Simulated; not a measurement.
# NiBi: structure and electronic properties

Aim: for NiBi, find the equilibrium cell and see whether it has a gap, which orbitals make up the states near it and how charge is shared.

Program: an electronic-structure code. Level of theory: DFT r2SCAN, scalar-relativistic, plane waves, PAW. These are calculated values, not measurements.

## 1. The system as given

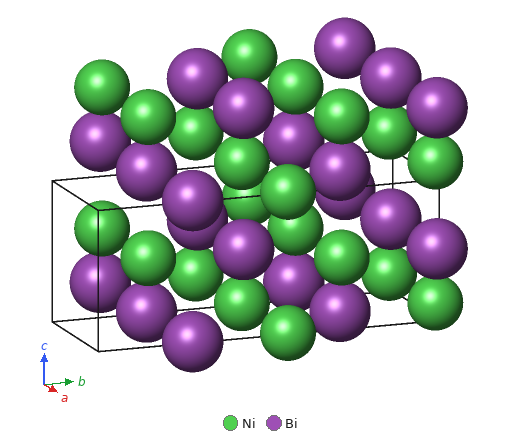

Start, viewed slightly off an axis; nickel green, bismuth purple. 2×1×2 cells are drawn. The cell drawn here is the conventional one.

Coordinates:

```
CELL_PARAMETERS angstrom
1.69365 -4.70395 0.00000
1.69365 4.70395 0.00000
0.00000 0.00000 3.75870
ATOMIC_POSITIONS crystal
Ni 0.57880 0.42120 0.25000
Ni 0.42120 0.57880 0.75000
Bi 0.85860 0.14140 0.25000
Bi 0.14140 0.85860 0.75000
```

The structure comes from the Crystallography Open Database.

## 2. Quick check of gap, pressure and forces

Contents of input.yaml:

```yaml
crystal:
  lattice:
    - [1.69365, -4.70395, 0.0]
    - [1.69365, 4.70395, 0.0]
    - [0.0, 0.0, 3.7587]
  atoms:
    - { symbol: Ni, position: [0.5788, 0.4212, 0.25], spin: 2.0 }
    - { symbol: Ni, position: [0.4212, 0.5788, 0.75], spin: 2.0 }
    - { symbol: Bi, position: [0.8586, 0.1414, 0.25] }
    - { symbol: Bi, position: [0.1414, 0.8586, 0.75] }
basis:
  ecutwfc: 500
kpoints:
  mp_grid: { grid: [6, 6, 6] }
hamiltonian:
  xc: r2scan
scf:
  occupations: { method: gaussian, width: 0.1 }
  lower_state_search: "off"
output:
  forces: true
  stress: true
  eigenvalues: true
  populations: true
magnetization:
  spin_polarized: true
```

Started as:

```bash
> dft run input.yaml --threads 1 --pin off --max-ram 2560MiB --backend cpu --events-out ev --progress --plain --runs-dir out
```

The log of the run, shortened:

```text
[...]
this state was not tested for a lower state beside it, because the mixer in use, unlike msr1, does not test its closes by its own steps (another_mixer; see scf.mixing.algorithm and scf.lower_state_search)
SCF converged after 18 iterations
Magnetization: -0.0000 μB (33.0000 up, 33.0000 down)
Absolute magnetization: 0.0000 μB (∫|ρ↑−ρ↓|, with the PAW one-centre terms)
Spin contamination: 0.0000 ħ² per cell (⟨S²⟩ above its minimum at these occupations)
Per-site moments (μB) at R_I (Å): [(-1.9597734116767456e-5, 0.9874453355534454), (-1.9597734117109783e-5, 0.9874453355534454), (5.148506838569735e-7, 1.0714881549839672), (5.148506841074675e-7, 1.0714881549839672)]
[...]
--- Forces (eV/Å), atoms counted from 1 ---
  atom   1  Ni     0.00000000    -0.26269666    -0.00000000
  atom   2  Ni    -0.00000000     0.26269666     0.00000000
  atom   3  Bi    -0.00000000     0.23754036    -0.00000000
  atom   4  Bi     0.00000000    -0.23754036     0.00000000
[...]
--- Stress (GPa, compression-positive) ---
       39.841147       0.000000      -0.000000
        0.000000      37.050020       0.000000
       -0.000000       0.000000      38.769383
  P = ⅓ Tr σ = 38.5535 GPa (385.535 kbar)
--- Band table (eV; the first three rows and the last of 104) ---
[...]
--- Löwdin populations: 4 sites ---
  site symbol       q [e]    m [muB]
     0     Ni     17.6763    -0.0000
     1     Ni     17.6763    -0.0000
     2     Bi     15.0925    -0.0000
     3     Bi     15.0925    -0.0000
  spilling = 0.007007 (of n_electrons = 66.000000)
```

Wall time 83 s (1 thread of Arm Neoverse V1, shared host); peak memory 0.71 GiB.

Site by site:

| atom | Löwdin electrons |
| --- | --- |
| Ni1 | 17.68 |
| Ni2 | 17.68 |
| Bi3 | 15.09 |
| Bi4 | 15.09 |

The Löwdin counts miss 0.46 of the 66 electrons, which the atomic orbitals do not span, so they are no charges.

The probe gives pressure 38.6 GPa, largest force 0.26 eV/Å, gap on this mesh none (metal). Stress or forces are large, so a loose relaxation on a coarse mesh comes first.

(Continued in part 2 of 4.)
